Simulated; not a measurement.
Single-point calculation of CuO2

System: CuO2 (Cmcm, 6 atoms in the cell).
Method: DFT PBE+U+D3(BJ), scalar-relativistic, plane waves, PAW, Ueff = 4 eV on Cu d, spin-polarised.

The structure derives from a Materials Project entry. Figures and captions count atoms from 1; the log counts them from 0 in places.

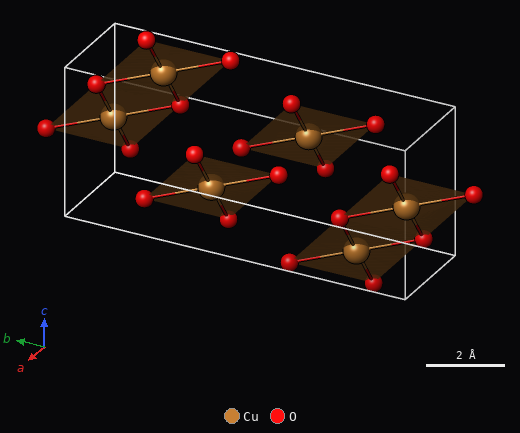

Fig. 1: The structure (polyhedral view of the cell 2 times as large as that of the calculation, set on its symmetry axes, seen at an oblique angle; polyhedra are completed across the faces of the cell). An atom can appear more than once, as a periodic image.

Input file
```yaml
crystal:
  lattice:
    - [1.3946944041, -4.9968206142, 0.0]
    - [1.3946944041, 4.9968206142, 0.0]
    - [0.0, 0.0, 4.3659393915]
  atoms:
    - { symbol: Cu, position: [0.8569654329, 0.1430345671, 0.25] }
    - { symbol: Cu, position: [0.1430345671, 0.8569654329, 0.75] }
    - { symbol: O, position: [0.48123924, 0.51876076, 0.25] }
    - { symbol: O, position: [0.51876076, 0.48123924, 0.75] }
    - { symbol: O, position: [0.2338891554, 0.7661108446, 0.25], spin: 0.38 }
    - { symbol: O, position: [0.7661108446, 0.2338891554, 0.75], spin: 0.38 }
basis:
  ecutwfc: 420
kpoints:
  mp_grid: { grid: [12, 12, 8] }
hamiltonian:
  xc: pbe
  dispersion: d3bj
  hubbard: { sites: [{ species: Cu, l: d, u_eff: 4.0 }] }
scf:
  occupations: { method: gaussian, width: 0.15 }
output:
  forces: true
  stress: true
  eigenvalues: true
  populations: true
magnetization:
  spin_polarized: true
```

Launch command:
```bash
dft run input.yaml --threads 2 --pin off --max-ram 5120MiB --backend cpu --events-out ev --progress --plain --runs-dir out
```

Output
```
Cu: projections on atomic orbitals take those of the free atom [Ne] 3s2 3p6 3d10 4s1, of charge +0.00 (hamiltonian.pseudopotentials.projection_atoms); the dataset's partial waves leave at most 2.0e-6 of an orbital's norm unspanned inside its sphere
O: projections on atomic orbitals take those of the free atom [He] 2s2 2p4, of charge +0.00 (hamiltonian.pseudopotentials.projection_atoms); the dataset's partial waves leave at most 1.9e-8 of an orbital's norm unspanned inside its sphere
Engine: dft, x86_64-unknown-linux-gnu
Pseudopotentials: kind: paw
Pseudopotential: Cu, paw, valence charge 19, recommended cutoff 420 eV (normal), Cu.paw
Pseudopotential: O, paw, valence charge 6, recommended cutoff 420 eV (normal), O.paw
Functional definition: PBE
  parameter kappa = 0.804
  parameter beta = 0.06672455060314922
  exchange = pbe_x(kappa = kappa, mu = beta*pi^2/3)
  correlation = pbe_c(beta = beta)
Crystal: 6 atoms, lattice volume = 60.853 Å³
Basis set: ecut = 420 eV, 1191 PW (Γ), exchange–correlation on 72×72×60 points (8 copies of the dense FFT grid, shifted against one another)
Bands: 38, of which v1, the nominal top of the filled ones, is band 31 counted from 1 (30 counted from 0)
Symmetry: 8 space group operations
Space group: Cmcm (ITA 63), of the structure as read, at distance tolerance 3.9e-5 Å
Magnetic group: BNS 63.457 (UNI 555), of the structure as read, at distance tolerance 3.9e-5 Å
k-points: 215 of 1152
Non-local potential: Cu, projectors of the file, l = 0: 3, l = 1: 2, l = 2: 3, l = 3: 1
Non-local potential: O, projectors of the file, l = 0: 2, l = 1: 2, l = 2: 1
PAW form: soft (Blöchl's): semilocal exchange-correlation on the pseudo side does not see the compensation charge
PAW one-centre angular grid: Cu, 590 points (default); XC on 64 Gauss nodes
PAW one-centre angular grid: O, 110 points (default); XC on 64 Gauss nodes
Initial density: superposition of atomic densities (chi_scale 0.1, normalization cell, long waves kept (reshape's long-wave potential 0.09 eV rms))
Starting moments: Σ|m| = 0.76 μB on 2 of 6 sites
Initial wavefunctions: pseudopotential atomic-orbital guess
Functional: x = pbe(κ = 0.804, μ = 0.2195149727645171), c = pbe(β = 0.06672455060314922)
SCF iter   1: F=—  HF=-15509.566485 eV  |F-HF|=—  |Δ(HF+E_count)|=         —  Δρ=7.63e-2 (↑7.54e-2 ↓7.63e-2)  dr2=1.79e1  dr2_m=5.97e-2  M=0.266 μB ∫|m|=0.451 μB  β_m=0.30  ethr=3.10e-3  ⟨swp⟩=5.1  Hψ=56203  notcnv=0
preconditioner: auto → Kerker (q_TF=auto, 2.737 Å⁻¹)  [metal: Δε(μ)=0.009 eV  Ē_g=12.757 eV  σ=0.150 eV  W_gap=0.03  n_scr=14 (ndim 8)  ℏωp=32.3 eV  f_vac=0.006  D(μ)=3.07/eV (n_scr^D=32)]
spin=Collinear: Kerker preconditioning applied to the charge; magnetization (m = ρ↑ − ρ↓) channel mixes plain (no charge-response kernel on spin).
SCF iter   2: F=—  HF=-15508.369968 eV  |F-HF|=—  |Δ(HF+E_count)|=    1.20e0  Δρ=4.44e-2 (↑3.96e-2 ↓4.44e-2)  dr2=2.23e0  dr2_m=4.39e-2  M=0.639 μB ∫|m|=0.776 μB  β_m=1.00  ethr=3.10e-3  ⟨swp⟩=2.4  Hψ=30987  notcnv=0  defer=693
SCF iter   3: F=—  HF=-15508.482540 eV  |F-HF|=—  |Δ(HF+E_count)|=   1.13e-1  Δρ=2.32e-2 (↑2.22e-2 ↓2.32e-2)  dr2=3.93e-1  dr2_m=5.22e-3  M=0.692 μB ∫|m|=0.830 μB  β_m=1.00  ethr=3.10e-3  ⟨swp⟩=2.5  Hψ=25809  notcnv=0  defer=467
SCF iter   4: F=—  HF=-15508.703632 eV  |F-HF|=—  |Δ(HF+E_count)|=   2.21e-1  Δρ=1.61e-2 (↑1.58e-2 ↓1.61e-2)  dr2=2.27e-1  dr2_m=1.35e-3  M=0.725 μB ∫|m|=0.862 μB  β_m=1.00  ethr=6.33e-4  ⟨swp⟩=2.0  Hψ=24506  notcnv=0  defer=467
SCF iter   5: F=—  HF=-15508.910702 eV  |F-HF|=—  |Δ(HF+E_count)|=   2.07e-1  Δρ=5.60e-3 (↑4.16e-3 ↓5.60e-3)  dr2=4.80e-2  dr2_m=1.09e-3  M=0.752 μB ∫|m|=0.901 μB  β_m=1.00  ethr=3.67e-4  ⟨swp⟩=2.0  Hψ=31726  notcnv=0  defer=467
SCF iter   6: F=—  HF=-15508.942314 eV  |F-HF|=—  |Δ(HF+E_count)|=   3.16e-2  Δρ=5.67e-3 (↑5.35e-3 ↓5.67e-3)  dr2=5.54e-2  dr2_m=2.43e-4  M=0.759 μB ∫|m|=0.920 μB  β_m=0.30  ethr=7.74e-5  ⟨swp⟩=1.6  Hψ=24279  notcnv=0  defer=466
Mixer restart at iter 6: flushing history
spin-set hold released at iteration 6 (site moments contracting): the magnetisation degrees of freedom join the quasi-Newton model from the next iteration; the mixer history was flushed
SCF iter   7: F=—  HF=-15508.963372 eV  |F-HF|=—  |Δ(HF+E_count)|=   2.11e-2  Δρ=2.22e-3 (↑2.22e-3 ↓2.18e-3)  dr2=9.09e-3  dr2_m=3.34e-4  M=0.758 μB ∫|m|=0.920 μB  β_m=0.45  ethr=7.74e-5  ⟨swp⟩=2.5  Hψ=22123  notcnv=0  defer=466
SCF iter   8: F=—  HF=-15508.988372 eV  |F-HF|=—  |Δ(HF+E_count)|=   2.50e-2  Δρ=4.14e-3 (↑4.14e-3 ↓3.88e-3)  dr2=2.99e-2  dr2_m=2.75e-4  M=0.760 μB ∫|m|=0.930 μB  β_m=0.42  ethr=1.47e-5  ⟨swp⟩=2.0  Hψ=26390  notcnv=0  defer=466
SCF iter   9: F=—  HF=-15508.991008 eV  |F-HF|=—  |Δ(HF+E_count)|=   2.64e-3  Δρ=1.77e-3 (↑7.58e-4 ↓1.77e-3)  dr2=1.62e-3  dr2_m=3.59e-4  M=0.761 μB ∫|m|=0.937 μB  β_m=0.69  ethr=1.47e-5  ⟨swp⟩=2.1  Hψ=25801  notcnv=0  defer=504
SCF iter  10: F=—  HF=-15508.991864 eV  |F-HF|=—  |Δ(HF+E_count)|=   8.56e-4  Δρ=1.20e-3 (↑1.11e-3 ↓1.20e-3)  dr2=4.43e-3  dr2_m=5.48e-5  M=0.758 μB ∫|m|=0.934 μB  β_m=0.64  ethr=2.62e-6  ⟨swp⟩=2.1  Hψ=27072  notcnv=0  defer=561
SCF iter  11: F=—  HF=-15508.991686 eV  |F-HF|=—  |Δ(HF+E_count)|=   1.78e-4  Δρ=7.06e-4 (↑3.52e-4 ↓7.06e-4)  dr2=5.94e-4  dr2_m=3.55e-5  M=0.761 μB ∫|m|=0.943 μB  β_m=0.68  ethr=2.62e-6  ⟨swp⟩=1.4  Hψ=16366  notcnv=0  defer=561
SCF iter  12: F=—  HF=-15508.991649 eV  |F-HF|=—  |Δ(HF+E_count)|=   3.71e-5  Δρ=2.87e-4 (↑2.87e-4 ↓1.49e-4)  dr2=6.94e-5  dr2_m=4.77e-6  M=0.761 μB ∫|m|=0.945 μB  β_m=0.84  ethr=9.58e-7  ⟨swp⟩=2.6  Hψ=23222  notcnv=0  defer=563
SCF iter  13: F=—  HF=-15508.991676 eV  |F-HF|=—  |Δ(HF+E_count)|=   2.73e-5  Δρ=1.37e-4 (↑1.37e-4 ↓4.34e-5)  dr2=1.73e-5  dr2_m=1.99e-6  M=0.761 μB ∫|m|=0.945 μB  β_m=0.92  ethr=1.12e-7  ⟨swp⟩=2.0  Hψ=21692  notcnv=0  defer=563
SCF iter  14: F=—  HF=-15508.991679 eV  |F-HF|=—  |Δ(HF+E_count)|=   2.80e-6  Δρ=5.58e-5 (↑1.09e-5 ↓5.58e-5)  dr2=1.63e-6  dr2_m=3.88e-7  M=0.761 μB ∫|m|=0.946 μB  β_m=0.96  ethr=2.79e-8  ⟨swp⟩=2.2  Hψ=24480  notcnv=0  defer=563
SCF iter  15: F=—  HF=-15508.991679 eV  |F-HF|=—  |Δ(HF+E_count)|=   4.19e-7  Δρ=2.90e-5 (↑1.44e-5 ↓2.90e-5)  dr2=3.49e-7  dr2_m=1.23e-7  M=0.761 μB ∫|m|=0.946 μB  β_m=0.94  ethr=2.63e-9  ⟨swp⟩=2.0  Hψ=25086  notcnv=0  defer=563
SCF iter  16: F=—  HF=-15508.991679 eV  |F-HF|=—  |Δ(HF+E_count)|=   1.16e-7  Δρ=2.22e-5 (↑2.22e-5 ↓1.21e-5)  dr2=6.86e-7  dr2_m=1.68e-8  M=0.761 μB ∫|m|=0.946 μB  β_m=0.97  ethr=1.61e-10  ⟨swp⟩=8.5  Hψ=68028  notcnv=0
SCF iter  17: F=—  HF=-15508.991679 eV  |F-HF|=—  |Δ(HF+E_count)|=   2.16e-8  Δρ=1.26e-5 (↑1.26e-5 ↓7.82e-6)  dr2=2.52e-7  dr2_m=3.89e-9  M=0.761 μB ∫|m|=0.946 μB  β_m=0.99  ethr=5.63e-10  ⟨swp⟩=1.8  Hψ=19278  notcnv=0
SCF iter  18: F=-15508.991679 eV  HF=-15508.991679 eV  |F-HF|=1.72e-8  |Δ(HF+E_count)|=   1.82e-8  Δρ=3.06e-6 (↑3.06e-6 ↓2.18e-6)  dr2=1.52e-8  dr2_m=1.73e-10  M=0.761 μB ∫|m|=0.946 μB  ethr=1.61e-10  ⟨swp⟩=3.0  Hψ=43294  notcnv=0
SCF 1 converged in 18 iterations: F = -15508.991679 eV  dr2 = 1.52e-8
  greatest PAW one-centre occupation: 1.000 electrons in one spin orbital (limit 2), on the Cu atom at site 1 (counted from 0), in its partial waves of l = 0
```

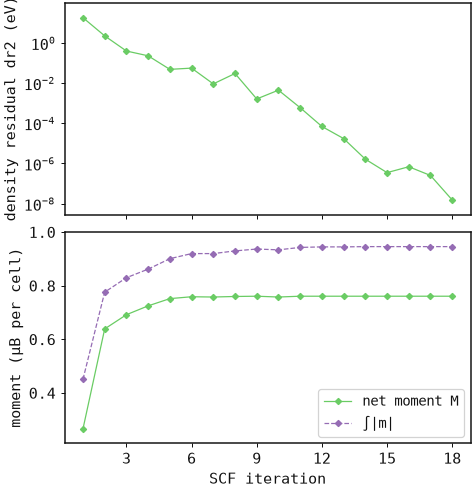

Fig. 2: Convergence of the self-consistent field: density residual dr2 and magnetic moment against the SCF iteration. The residual falls unevenly and jumps up by a factor of two or more 2 times on the way down. The net moment goes from 0.3 to 0.8 μB per cell.

```
SCF converged after 18 iterations
Magnetization: 0.7607 μB (31.3804 up, 30.6196 down)
Absolute magnetization: 0.9686 μB (∫|ρ↑−ρ↓|, with the PAW one-centre terms)
Spin contamination: 0.0330 ħ² per cell (⟨S²⟩ above its minimum at these occupations)
Per-site moments (μB) at R_I (Å): [(0.0323184512317467, 0.7670751862518899), (0.032318451231746786, 0.7670751862518899), (-0.02559834727523451, 0.7703493464709135), (-0.02559834727523472, 0.7703493464709135), (0.34462980580806796, 0.7670751862518899), (0.344629805808068, 0.7670751862518899)]
Free energy (F): -15508.991679 eV
Harris-Foulkes:  -15508.991679 eV  (|F-HF|=1.72e-8)
Internal energy: -15508.974054 eV  (E = F + TS)
E sigma→0 (E₀):  -15508.982867 eV
Entropy (-TS):   -0.017625 eV (-2.937 meV/atom)
Fermi energy:    8.125696 eV
--- Per-component energies (eV) ---
  E_band       = -1071.780049
  E_kinetic    = 1279.040775
  E_local      = -11479.109966  (includes V_loc(G=0)·N_el)
  E_nonlocal   = 957.173753
  E_hartree    = 4905.503595
  E_xc         = -468.983246
  E_vxc        = -600.654709  (∫ρ·V_xc dr)
  E_hubbard    = 2.280847  (on-site DFT+U / exact-exchange correction)
  E_vhub       = -32.269559  (the Hubbard potential's part of the band-sum identity)
  E_paw        = -3935.664049  (= ΣΔE_a)
  E_vpaw       = -1006.989103  (= ΣTr[D̂ρ^β])
  E_aug_tail   = 0.009407  (compensation charges beyond the density's cutoff)
  E_ewald      = -6768.078017
  E_disp       = -1.147153  (pairwise vdW)
  E_smearing   = -0.017625  (= −TS)
  E_closure    = -0.000000  (closes the sum)
  Σ components = -15508.991679   (vs F -15508.991679, Δ=0.00e0)
--- Forces (eV/Å), atoms counted from 1 ---
  atom   1  Cu     0.00000000    -0.00123988     0.00000000
  atom   2  Cu     0.00000000     0.00123988     0.00000000
  atom   3  O      0.00000000     0.00068917     0.00000000
  atom   4  O      0.00000000    -0.00068917     0.00000000
  atom   5  O      0.00000000     0.00141872     0.00000000
  atom   6  O      0.00000000    -0.00141872     0.00000000
  max |Σ_I F_I| component: 0.00e0 eV/Å
--- Stress (GPa, compression-positive) ---
        0.034955       0.000000       0.000000
        0.000000       0.005911       0.000000
        0.000000       0.000000       0.019017
  P = ⅓ Tr σ = 0.0200 GPa (0.200 kbar)
--- Band table (eV; the first three rows and the last of 430) ---
  k-point 0 ↑: bands = ["-104.5661", "-104.5658", "-62.2503", "-62.2499", "-62.1890", "-62.1875", "-61.2760", "-61.2747", "-11.3766", "-9.9498", "-9.7598", "-8.4560", "0.8787", "1.3547", "1.7555", "2.3794", "2.4842", "2.5675", "3.7658", "3.9686", "4.0525", "4.1268", "4.5708", "4.8414", "6.0728", "6.2425", "6.3710", "6.7737", "6.8834", "7.3425", "7.4150", "8.8779", "9.2934", "9.4454", "14.0227", "17.3573", "18.9404", "19.2479"]
  k-point 1 ↑: bands = ["-104.5661", "-104.5658", "-62.2502", "-62.2499", "-62.1889", "-62.1876", "-61.2759", "-61.2747", "-11.3232", "-9.9036", "-9.8325", "-8.5272", "0.8833", "1.3387", "1.8594", "2.3838", "2.4810", "2.7236", "3.7674", "3.9380", "4.0553", "4.1246", "4.6011", "4.8850", "6.0788", "6.2359", "6.4176", "6.4340", "6.8993", "7.2114", "7.5761", "8.7181", "9.2951", "9.4349", "14.1989", "17.4291", "18.6764", "19.4786"]
  k-point 2 ↑: bands = ["-104.5661", "-104.5659", "-62.2502", "-62.2500", "-62.1888", "-62.1877", "-61.2758", "-61.2749", "-11.1687", "-10.0332", "-9.7683", "-8.7214", "0.9202", "1.2908", "2.1463", "2.3965", "2.4716", "3.1011", "3.7480", "3.8364", "4.0634", "4.1177", "4.6861", "5.0426", "5.8322", "6.0966", "6.2172", "6.5684", "6.9523", "7.0254", "7.4960", "8.3338", "9.3016", "9.4074", "14.6765", "17.7003", "17.9737", "19.7435"]
  k-point 214 ↓: bands = ["-104.5233", "-104.5233", "-62.2273", "-62.2273", "-62.1881", "-62.1881", "-61.1726", "-61.1726", "-10.2056", "-10.2056", "-9.2388", "-9.2388", "1.7296", "1.7296", "2.4537", "2.4537", "3.1409", "3.1409", "4.1081", "4.1081", "4.2677", "4.2677", "4.9307", "4.9307", "5.7705", "5.7705", "6.2137", "6.2137", "6.8016", "6.8016", "7.9089", "7.9089", "9.5893", "9.5893", "17.1714", "17.1714", "18.1926", "18.1926"]
Occupation matrices written to [file]
--- Löwdin populations: 6 sites ---
  site symbol       q [e]    m [muB]
     0     Cu     17.7296     0.0141
     1     Cu     17.7296     0.0141
     2      O      6.5007    -0.0326
     3      O      6.5007    -0.0326
     4      O      6.6352     0.4039
     5      O      6.6352     0.4039
  spilling = 0.004339 (of n_electrons = 62.000000)
```

File populations.tsv
```
# site	symbol	l	j	q_up	q_dn
# orbitals = lowdin
# n_electrons = 62.000000
# spilling = 0.004339
# projection_atom_Cu: [Ne] 3s2 3p6 3d10 4s1
# projection_atom_O: [He] 2s2 2p4
0	Cu	0_3S	-	0.998646	0.998640
0	Cu	0_4S	-	0.251054	0.258610
0	Cu	1_3P	-	2.999370	2.999339
0	Cu	2_3D	-	4.622765	4.601178
1	Cu	0_3S	-	0.998646	0.998640
1	Cu	0_4S	-	0.251054	0.258610
1	Cu	1_3P	-	2.999370	2.999339
1	Cu	2_3D	-	4.622765	4.601178
2	O	0_2S	-	0.951026	0.951847
2	O	1_2P	-	2.283048	2.314787
3	O	0_2S	-	0.951026	0.951847
3	O	1_2P	-	2.283048	2.314787
4	O	0_2S	-	0.945835	0.944155
4	O	1_2P	-	2.573689	2.171501
5	O	0_2S	-	0.945835	0.944155
5	O	1_2P	-	2.573689	2.171501
```

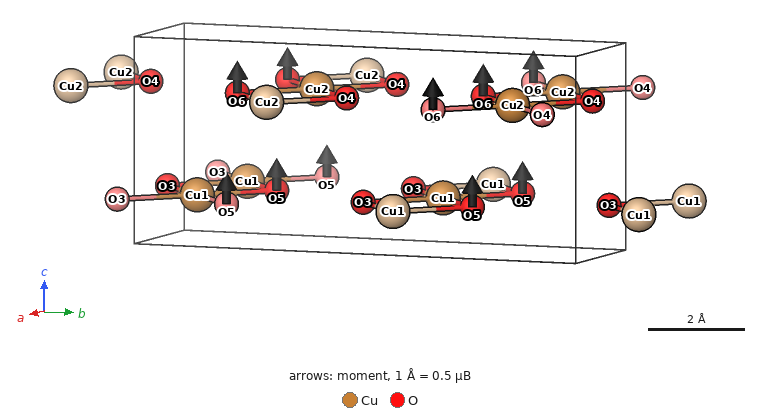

Fig. 3: Magnetic moments of the sites as black arrows (ball-and-stick view of the cell 2 times as large as that of the calculation, set on its symmetry axes, seen slightly off an axis; neighbours outside the cell are drawn fainter; atoms are numbered from 1 in the order of the input); small moments hardly show. The run is collinear, so the axis drawn is arbitrary. Site moments: O5, O6 (0.34 μB). They are counted near the atoms and needn't add up to the moment of the cell.

Results in brief

```json
{"quantity": "outcome", "value": "converged"}
{"quantity": "space group (tolerance 0.01 Å)", "value": "Cmcm (63)"}
{"quantity": "electrons treated", "value": "62"}
{"quantity": "free energy", "value": "−15508.9917 eV"}
{"quantity": "Fermi energy", "value": "8.126 eV"}
{"quantity": "gap on the k-point mesh", "value": "none (metallic)"}
{"quantity": "net moment of the cell", "value": "0.76 μB"}
{"quantity": "integrated absolute moment", "value": "0.97 μB"}
{"quantity": "pressure", "value": "0.02 GPa"}
{"quantity": "largest force (length of the vector)", "value": "0.001 eV/Å"}
{"quantity": "hardware", "value": "2 threads of AMD EPYC (Zen 5), 32 GiB of memory available, shared host"}
{"quantity": "wall time", "value": "17 s (CPU time 33 s)"}
{"quantity": "peak memory", "value": "1.2 GiB"}
```

The electronic state found may not be the lowest one.
